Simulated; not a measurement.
## Single-point calculation, with input and output: C2H5ClMg

The run: single-point calculation of C2H5ClMg. Method and program: RKS PBE0-D4/def2-TZVPP.

The geometry comes from this level: PBE0-D4/def2-TZVP.

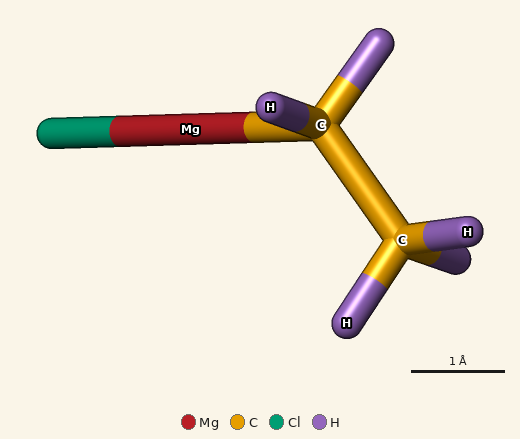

The structure (stick view, seen at a tilt). Sticks mark near contacts. Bond lengths as drawn: Cl–Mg 2.20 Å, C–C 1.53 Å, C–H 1.09 to 1.10 Å and C–Mg 2.09 Å.

Input file
```yaml
crystal:
  periodic: [false, false, false]
  atoms:
    - {symbol: Mg, position_ang: [-0.636364, 1.423115, -0.760166]}
    - {symbol: C, position_ang: [0.915350, 0.032007, -0.684302]}
    - {symbol: C, position_ang: [0.781724, -1.079100, 0.358623]}
    - {symbol: Cl, position_ang: [-2.270483, 2.887108, -0.839147]}
    - {symbol: H, position_ang: [1.847733, 0.586106, -0.521355]}
    - {symbol: H, position_ang: [1.015296, -0.405904, -1.684881]}
    - {symbol: H, position_ang: [-0.116578, -1.683896, 0.203492]}
    - {symbol: H, position_ang: [0.722896, -0.683487, 1.376867]}
    - {symbol: H, position_ang: [1.632795, -1.769798, 0.338620]}
basis:
  gaussian: {orbitals: def2-TZVPP}
hamiltonian: {xc: pbe0, dispersion: d4}
output: {orbitals: {seedname: orbitals}}
```

Run as:
```bash
dft run in.yaml --threads 4 --pin off --events-out ev --progress --plain --max-ram 9574MiB
```

Log
```
Functional definition: PBE0
  name "PBE0"
  cite "Adamo & Barone, J. Chem. Phys. 110, 6158 (1999) doi:10.1063/1.478522"
  cite "Perdew, Burke & Ernzerhof, Phys. Rev. Lett. 77, 3865 (1996) doi:10.1103/PhysRevLett.77.3865"
  parent pbe
  parameter a = 0.25
  parameter kappa = 0.804
  parameter beta = 0.06672455060314922
  exchange = (1 - a)*pbe_x(kappa = kappa, mu = beta*pi^2/3) + a*exact_x
  correlation = pbe_c(beta = beta)
1268 factors; their error is unknown
mean field evaluation 1: about -20106.1902 eV, gradient 6.3e1 eV
mean field evaluation 2: about -20092.9952 eV, gradient 8.8e1 eV
mean field evaluation 4: about -20115.9310 eV, gradient 5.6e0 eV
mean field evaluation 8: about -20116.0442 eV, gradient 4.2e-1 eV
mean field -20116.04447082 eV, -739.2509991580 hartree, gradient 8.3e-5 eV, S^2 0.000000; 0 other end points of the search recorded, 0 dependent functions left out
reference -20116.04450751 eV, -739.2510005063 hartree; 23, 23 occupied and 183, 183 virtual orbitals, 1268 factors
Total energy: -20116.15862781 eV, -739.2551943500 hartree
```

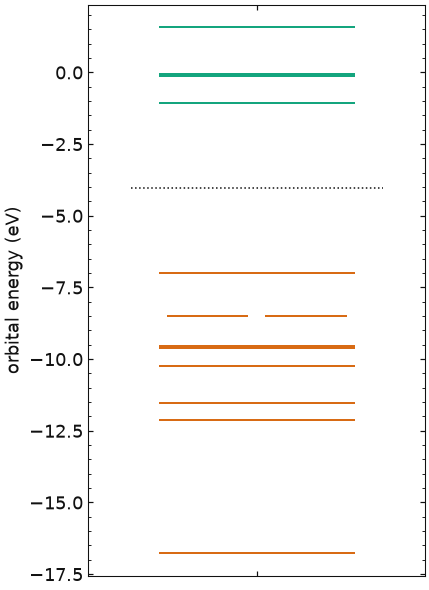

Orbital energies near the frontier; the dotted line parts filled from empty levels, and levels within 0.02 eV of each other stand side by side. Highest filled −6.98 eV, lowest empty −1.06 eV, 5.92 eV apart.

Key numbers

- outcome: converged
- total energy: −20116.1586 eV
- mean-field energy: −20116.0445 eV
- dispersion energy: −0.1141 eV
- SCF solution under orbital rotations: stable
- HOMO: −6.98 eV
- LUMO: −1.06 eV
- hardware: 4 threads of Oxide Virtual Turin-like, 27 GiB of memory available, shared host
- wall time: 1.7 s (CPU time 5.5 s)
- peak memory: 0.47 GiB
